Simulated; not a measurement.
# AsI₃: single points with varied inputs

How do the results and run time of AsI₃ respond when the settings are drawn wide?

Program: an electronic-structure code, Gaussian basis. Level of theory: the settings change from run to run. These are calculated values, not measurements.

1 further run of the same task is left out (for a known fault of the program).

**1. The geometry**

The structure was relaxed beforehand with PBE0-D4 in a triple-zeta def2 set. I takes a core potential in def2 sets; no spin-orbit term is included.

SMILES `I[As](I)I`, 4 atoms, charge 0, spin multiplicity 1.

Atoms are counted from 1 here; the program's logs count them from 0.

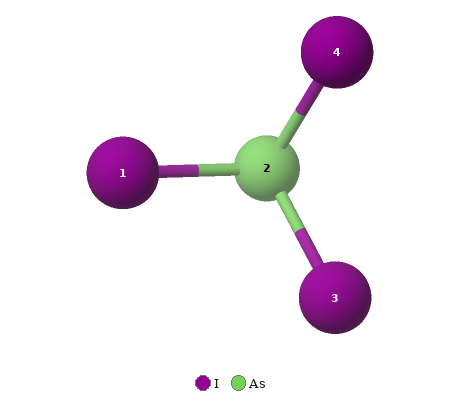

The structure; iodine purple, arsenic green; atoms are numbered from 1 in the order of the file.

**2. BHLYP/STO-3G**

Options: D3(BJ) dispersion, the search for lower states set to light.

in.yaml

```yaml
crystal:
  periodic: [false, false, false]
  atoms:
    - {symbol: I, position_ang: [0.807203, 0.749741, 2.013557]}
    - {symbol: As, position_ang: [-0.790147, -0.214265, 0.273223]}
    - {symbol: I, position_ang: [0.629921, -2.085466, -0.722504]}
    - {symbol: I, position_ang: [-0.646979, 1.549991, -1.564266]}
basis:
  gaussian: {orbitals: STO-3G}
hamiltonian: {xc: {name: BHLYP}, dispersion: d3bj}
scf: {lower_state_search: light}
```

Started as:

```sh
> dft run in.yaml --threads 4 --pin off --events-out ev --progress --plain --max-ram 10444MiB
```

What it wrote:

```text
Functional definition: BHLYP
  name "BHLYP"
  cite "Becke, J. Chem. Phys. 98, 1372 (1993) doi:10.1063/1.464304"
  cite "Becke, Phys. Rev. A 38, 3098 (1988) doi:10.1103/PhysRevA.38.3098"
  cite "Lee, Yang & Parr, Phys. Rev. B 37, 785 (1988) doi:10.1103/PhysRevB.37.785"
  parameter a = 0.5
  exchange = (1 - a)*b88_x + a*exact_x
  correlation = lyp_c
1029 factors; integrals over basis functions are off by at most 1.7e-5 eV
mean field evaluation 1: about -619597.3042 eV, gradient 2.2e1 eV
mean field evaluation 2: about -619597.9499 eV, gradient 2.2e1 eV
mean field evaluation 4: about -619600.5284 eV, gradient 3.4e-1 eV
mean field evaluation 8: about -619600.5464 eV, gradient 6.8e-4 eV
mean field -619600.54640428 eV, -22769.9001000226 hartree, gradient 1.0e-5 eV, S^2 0.000000; 0 other end points of the search recorded, 0 dependent functions left out
reference -619600.54652978 eV, -22769.9001046350 hartree; 96, 96 occupied and 3, 3 virtual orbitals, 1029 factors
Total energy: -619601.06750926 eV, -22769.9192502776 hartree
```

Run time: 0.85 s. Hardware: 4 threads of Intel Xeon 6975P-C, shared host; peak memory 0.4 GiB.

**3. r2SCAN0/ANO-RCC-VTZP**

Options: D3(BJ) with three-body dispersion, high accuracy.

Edit in.yaml of step 2 so:

```diff
@@ -8,4 +8,5 @@
 basis:
-  gaussian: {orbitals: STO-3G}
-hamiltonian: {xc: {name: BHLYP}, dispersion: d3bj}
-scf: {lower_state_search: light}
+  gaussian: {orbitals: ANO-RCC-VTZP}
+hamiltonian: {xc: {name: r2SCAN0}, dispersion: d3bjatm}
+accuracy: high
+output: {forces: true}
```

Launched as before.

What it wrote (excerpt; [...] marks lines left out):

```text
Functional definition: r2SCAN0
  name "r2SCAN0"
  cite "Bursch, Neugebauer, Ehlert & Grimme, J. Chem. Phys. 156, 134105 (2022) doi:10.1063/5.0086040"
  cite "Furness, Kaplan, Ning, Perdew & Sun, J. Phys. Chem. Lett. 11, 8208 (2020) doi:10.1021/acs.jpclett.0c02405"
  cite "Furness, Kaplan, Ning, Perdew & Sun, J. Phys. Chem. Lett. 11, 9248 (2020) doi:10.1021/acs.jpclett.0c03077"
  parent r2scan
[...]
4202 factors; integrals over basis functions are off by at most 5.1e-9 eV
[...]
mean field -642397.22975450 eV, -23607.6627609964 hartree, gradient 6.6e-8 eV, S^2 0.000000; 0 other end points of the search recorded, 0 dependent functions left out
[...]
reference -642397.22975569 eV, -23607.6627610402 hartree; 96, 96 occupied and 151, 151 virtual orbitals, 4202 factors
Total energy: -642397.32024844 eV, -23607.6660865874 hartree
Relativity: scalar
Atom 0 at     0.807203     0.749741     2.013557 Å, force    -0.046021    -0.024532    -0.036141 eV/Å
Atom 1 at    -0.790147    -0.214265     0.273223 Å, force     0.100910     0.027402    -0.034729 eV/Å
Atom 2 at     0.629921    -2.085466    -0.722504 Å, force    -0.041880     0.039664     0.025919 eV/Å
Atom 3 at    -0.646979     1.549991    -1.564266 Å, force    -0.013009    -0.042534     0.044951 eV/Å
Dipole moment:    -0.149008    -0.040413     0.051497 e Å
```

Run time: 3.9 min. Hardware: 4 threads of Intel Xeon 6975P-C, shared host; peak memory 2.8 GiB.

Largest force 0.110 eV/Å, dipole 0.78 D.

**4. B2GP-PLYP/STO-3G**

Options: the search for lower states set to off.

Edit in.yaml of step 3 so:

```diff
@@ -8,5 +8,5 @@
 basis:
-  gaussian: {orbitals: ANO-RCC-VTZP}
-hamiltonian: {xc: {name: r2SCAN0}, dispersion: d3bjatm}
-accuracy: high
+  gaussian: {orbitals: STO-3G}
+hamiltonian: {xc: {name: B2GP-PLYP}}
+scf: {lower_state_search: off}
 output: {forces: true}
```

Same command.

What it wrote (excerpt; [...] marks lines left out):

```text
Functional definition: B2GP-PLYP
  name "B2GP-PLYP"
  cite "Karton, Tarnopolsky, Lamère, Schatz & Martin, J. Phys. Chem. A 112, 12868 (2008) doi:10.1021/jp801805p"
  cite "Becke, Phys. Rev. A 38, 3098 (1988) doi:10.1103/PhysRevA.38.3098"
  cite "Lee, Yang & Parr, Phys. Rev. B 37, 785 (1988) doi:10.1103/PhysRevB.37.785"
[...]
1029 factors; integrals over basis functions are off by at most 1.7e-5 eV
[...]
mean field -619515.95404162 eV, -22766.7913880339 hartree, gradient 9.8e-7 eV, S^2 0.000000; 0 other end points of the search recorded, 0 dependent functions left out
63 core orbitals not correlated: weight in the atoms' cores, before any rotation towards them, 1.000 or more for the frozen orbitals, at most 0.000 for the correlated occupied ones
reference -619515.95412934 eV, -22766.7913912573 hartree; 33, 33 occupied and 3, 3 virtual orbitals, 1029 factors
second order -1.57088136 eV of doubles, -0.00000000 eV of singles
[...]
Total energy: -619516.51964663 eV, -22766.8121736343 hartree
Atom 0 at     0.807203     0.749741     2.013557 Å, force     0.360694     0.221644     0.410114 eV/Å
Atom 1 at    -0.790147    -0.214265     0.273223 Å, force    -0.701764    -0.190208     0.243069 eV/Å
Atom 2 at     0.629921    -2.085466    -0.722504 Å, force     0.319586    -0.440082    -0.228329 eV/Å
Atom 3 at    -0.646979     1.549991    -1.564266 Å, force     0.021484     0.408646    -0.424854 eV/Å
Dipole moment:    -0.179220    -0.048603     0.061957 e Å
Checks for a lower state left out: starts, cluster_reference, orbital_swaps, neighbouring_geometries, increment
```

Run time: 2.5 s. Hardware: 4 threads of Intel Xeon 6975P-C, shared host; peak memory 0.47 GiB.

Largest force 0.767 eV/Å, dipole 0.94 D.

**5. PBE-QIDH/def2-TZVP**

This run has high accuracy.

Edit in.yaml of step 4 so:

```diff
@@ -8,5 +8,4 @@
 basis:
-  gaussian: {orbitals: STO-3G}
-hamiltonian: {xc: {name: B2GP-PLYP}}
-scf: {lower_state_search: off}
-output: {forces: true}
+  gaussian: {orbitals: def2-TZVP}
+hamiltonian: {xc: {name: PBE-QIDH}}
+accuracy: high
```

The command is unchanged.

What it wrote (excerpt; [...] marks lines left out):

```text
Functional definition: PBE-QIDH
  name "PBE-QIDH"
  cite "Brémond, Sancho-García, Pérez-Jiménez & Adamo, J. Chem. Phys. 141, 031101 (2014) doi:10.1063/1.4890314"
  cite "Perdew, Burke & Ernzerhof, Phys. Rev. Lett. 77, 3865 (1996) doi:10.1103/PhysRevLett.77.3865"
[...]
3434 factors; integrals over basis functions are off by at most 4.6e-9 eV
[...]
mean field -85102.09263703 eV, -3127.4442201406 hartree, gradient 9.7e-8 eV, S^2 0.000000; 0 other end points of the search recorded, 0 dependent functions left out
21 core orbitals not correlated: weight in the atoms' cores, before any rotation towards them, 1.000 or more for the frozen orbitals, at most 0.000 for the correlated occupied ones
reference -85102.09263788 eV, -3127.4442201720 hartree; 33, 33 occupied and 144, 144 virtual orbitals, 3434 factors
second order -52.27950623 eV of doubles, -0.00000000 eV of singles
Total energy: -85119.51913996 eV, -3128.0846323113 hartree
```

Run time: 10 s. Hardware: 4 threads of Intel Xeon 6975P-C, shared host; peak memory 1.3 GiB.

**6. rPW86-PBE/def2-TZVP**

Set apart from the defaults: atoms shaken by 0.08 Å.

in.yaml

```yaml
crystal:
  periodic: [false, false, false]
  atoms:
    - {symbol: I, position_ang: [0.771052, 0.880144, 2.074386]}
    - {symbol: As, position_ang: [-0.724052, -0.289970, 0.295589]}
    - {symbol: I, position_ang: [0.617529, -1.948628, -0.623265]}
    - {symbol: I, position_ang: [-0.616389, 1.533699, -1.543525]}
basis:
  gaussian: {orbitals: def2-TZVP}
hamiltonian: {xc: {name: rPW86-PBE}}
```

The command is unchanged.

What it wrote:

```text
Functional definition: rPW86-PBE
  name "rPW86-PBE"
  cite "Murray, Lee & Langreth, J. Chem. Theory Comput. 5, 2754 (2009) doi:10.1021/ct900365q"
  cite "Perdew, Burke & Ernzerhof, Phys. Rev. Lett. 77, 3865 (1996) doi:10.1103/PhysRevLett.77.3865"
  parent pbe
  exchange = rpw86_x
  correlation = pbe_c
1474 factors; their error is unknown
mean field evaluation 1: about -85188.7910 eV, gradient 2.0e1 eV
mean field evaluation 2: about -85187.4902 eV, gradient 3.1e1 eV
mean field evaluation 4: about -85189.3247 eV, gradient 2.4e0 eV
mean field evaluation 8: about -85189.3147 eV, gradient 1.8e-1 eV
mean field evaluation 16: about -85189.3147 eV, gradient 3.3e-5 eV
mean field -85189.31471437 eV, -3130.6495723617 hartree, gradient 3.3e-5 eV, S^2 0.000000; 0 other end points of the search recorded, 0 dependent functions left out
reference -85189.31480863 eV, -3130.6495758256 hartree; 54, 54 occupied and 144, 144 virtual orbitals, 1474 factors
Total energy: -85189.31480863 eV, -3130.6495758256 hartree
```

Run time: 2.1 s. Hardware: 4 threads of Intel Xeon 6975P-C, shared host; peak memory 0.37 GiB.

**7. CCSD(T)/def2-SVP**

This run has correlated electrons set to outside_noble_gas, 1 DIIS vectors.

in.yaml

```yaml
crystal:
  periodic: [false, false, false]
  atoms:
    - {symbol: I, position_ang: [0.807203, 0.749741, 2.013557]}
    - {symbol: As, position_ang: [-0.790147, -0.214265, 0.273223]}
    - {symbol: I, position_ang: [0.629921, -2.085466, -0.722504]}
    - {symbol: I, position_ang: [-0.646979, 1.549991, -1.564266]}
basis:
  gaussian: {orbitals: def2-SVP}
hamiltonian: {xc: {name: HF}}
correlation: {method: ccsd_t, electrons: outside_noble_gas, diis_vectors: 1}
```

Same command.

What it wrote (excerpt; [...] marks lines left out):

```text
Functional definition: HF
  name "HF"
  cite "Fock, Z. Phys. 61, 126 (1930) doi:10.1007/BF01340294"
  parent pbe
[...]
1322 factors; integrals over basis functions are off by at most 3.3e-4 eV
[...]
mean field -85007.16954316 eV, -3123.9558607820 hartree, gradient 2.5e-6 eV, S^2 0.000000; 0 other end points of the search recorded, 0 dependent functions left out
41 core orbitals not correlated: weight in the atoms' cores, before any rotation towards them, 1.000 or more for the frozen orbitals, at most 0.000 for the correlated occupied ones
reference -85007.16954316 eV, -3123.9558607820 hartree; 13, 13 occupied and 56, 56 virtual orbitals, 1322 factors
second order -10.84678771 eV of doubles, -0.00000000 eV of singles
cycle   1  -11.35783143 eV  change   -5.1e-1 eV  update   9.7e-2
[...]
cycle  15  -11.71228960 eV  change    1.3e-5 eV  update   2.6e-5
perturbative correction -0.38946573 eV, -0.0143126017 hartree
Total energy: -85019.27129849 eV, -3124.4005920875 hartree
```

It took 1.7 s on 4 threads of Intel Xeon 6975P-C, shared host; peak memory 0.31 GiB.

T1 0.014.

**8. revPBE0/x2c-TZVPPall**

Options: D4 dispersion.

Edit in.yaml of step 7 so:

```diff
@@ -8,4 +8,3 @@
 basis:
-  gaussian: {orbitals: def2-SVP}
-hamiltonian: {xc: {name: HF}}
-correlation: {method: ccsd_t, electrons: outside_noble_gas, diis_vectors: 1}
+  gaussian: {orbitals: x2c-TZVPPall}
+hamiltonian: {xc: {name: revPBE0}, dispersion: d4}
```

The command is unchanged.

What it wrote (excerpt; [...] marks lines left out):

```text
Functional definition: revPBE0
  name "revPBE0"
  cite "Zhang & Yang, Phys. Rev. Lett. 80, 890 (1998) doi:10.1103/PhysRevLett.80.890"
  cite "Adamo & Barone, J. Chem. Phys. 110, 6158 (1999) doi:10.1063/1.478522"
  cite "Perdew, Burke & Ernzerhof, Phys. Rev. Lett. 77, 3865 (1996) doi:10.1103/PhysRevLett.77.3865"
[...]
2131 factors; integrals over basis functions are off by at most 1.0e-3 eV
[...]
mean field -642397.44388883 eV, -23607.6706302880 hartree, gradient 4.0e-5 eV, S^2 0.000000; 0 other end points of the search recorded, 0 dependent functions left out
reference -642397.44391561 eV, -23607.6706312721 hartree; 96, 96 occupied and 132, 132 virtual orbitals, 2131 factors
Total energy: -642398.08130852 eV, -23607.6940550294 hartree
Relativity: scalar
```

Wall time 5.5 s (4 threads of Intel Xeon 6975P-C, shared host); peak memory 1.1 GiB.

**9. B2PLYP/STO-3G**

Edit in.yaml of step 8 so:

```diff
@@ -8,3 +8,4 @@
 basis:
-  gaussian: {orbitals: x2c-TZVPPall}
-hamiltonian: {xc: {name: revPBE0}, dispersion: d4}
+  gaussian: {orbitals: STO-3G}
+hamiltonian: {xc: {name: B2PLYP}}
+output: {forces: true}
```

Same command.

What it wrote (excerpt; [...] marks lines left out):

```text
Functional definition: B2PLYP
  name "B2PLYP"
  cite "Grimme, J. Chem. Phys. 124, 034108 (2006) doi:10.1063/1.2148954"
  cite "Becke, Phys. Rev. A 38, 3098 (1988) doi:10.1103/PhysRevA.38.3098"
  cite "Lee, Yang & Parr, Phys. Rev. B 37, 785 (1988) doi:10.1103/PhysRevB.37.785"
[...]
1029 factors; integrals over basis functions are off by at most 1.7e-5 eV
[...]
mean field -619531.59740775 eV, -22767.3662711358 hartree, gradient 4.9e-7 eV, S^2 0.000000; 0 other end points of the search recorded, 0 dependent functions left out
63 core orbitals not correlated: weight in the atoms' cores, before any rotation towards them, 1.000 or more for the frozen orbitals, at most 0.000 for the correlated occupied ones
reference -619531.59752531 eV, -22767.3662754557 hartree; 33, 33 occupied and 3, 3 virtual orbitals, 1029 factors
second order -1.73766468 eV of doubles, -0.00000000 eV of singles
[...]
Total energy: -619532.06669477 eV, -22767.3835171155 hartree
Atom 0 at     0.807203     0.749741     2.013557 Å, force     0.417591     0.260139     0.490057 eV/Å
Atom 1 at    -0.790147    -0.214265     0.273223 Å, force    -0.801567    -0.217272     0.277574 eV/Å
Atom 2 at     0.629921    -2.085466    -0.722504 Å, force     0.368776    -0.524769    -0.267269 eV/Å
Atom 3 at    -0.646979     1.549991    -1.564266 Å, force     0.015199     0.481902    -0.500362 eV/Å
Dipole moment:    -0.182683    -0.049542     0.063153 e Å
```

Run time: 2.5 s. Hardware: 4 threads of Intel Xeon 6975P-C, shared host; peak memory 0.48 GiB.

Largest force 0.876 eV/Å, dipole 0.96 D.

**10. All runs side by side**

| level | charge | multiplicity | geometry | functions | energy (eV) | time |
| --- | --- | --- | --- | --- | --- | --- |
| BHLYP/STO-3G | 0 | 1 | relaxed | 99 | -619601.068 | 0.85 s |
| r2SCAN0/ANO-RCC-VTZP | 0 | 1 | relaxed | 247 | -642397.320 | 3.9 min |
| B2GP-PLYP/STO-3G | 0 | 1 | relaxed | 99 | -619516.520 | 2.5 s |
| PBE-QIDH/def2-TZVP | 0 | 1 | relaxed | 198 | -85119.519 | 10 s |
| rPW86-PBE/def2-TZVP | 0 | 1 | shaken | 198 | -85189.315 | 2.1 s |
| CCSD(T)/def2-SVP | 0 | 1 | relaxed | 110 | -85019.271 | 1.7 s |
| revPBE0/x2c-TZVPPall | 0 | 1 | relaxed | 228 | -642398.081 | 5.5 s |
| B2PLYP/STO-3G | 0 | 1 | relaxed | 99 | -619532.067 | 2.5 s |

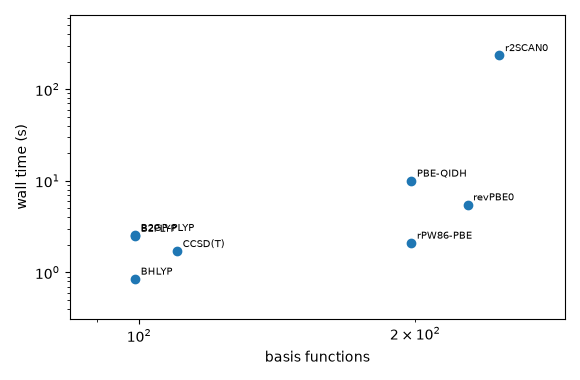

Wall time against the number of basis functions (shared host).

**11. Results**

| quantity | value |
| --- | --- |
| runs | 8 |
| quickest | BHLYP/STO-3G, 0.85 s |
| slowest | r2SCAN0/ANO-RCC-VTZP, 3.9 min |
| spread of total energies, same state and geometry | 557378.8 eV |
| dipole, same state and geometry | 0.78 to 0.96 D |

r2SCAN0/ANO-RCC-VTZP took 277 times as long as BHLYP/STO-3G. The jobs differ in tasks and options as well as level. The totals spread over 557379 eV; they can't be compared across methods or bases. Some of these runs are scalar-relativistic and others not, which shifts the totals of all-electron atoms past neon by eV; core potentials, where a basis has them, take the core out of the total altogether. At the PBE0-D4/def2-TZVP geometry and in the same state, runs without warnings or point charges leave forces up to 0.88 eV/Å (B2PLYP/STO-3G). At that geometry and state the dipole changes by 23 % between the lowest and highest value.
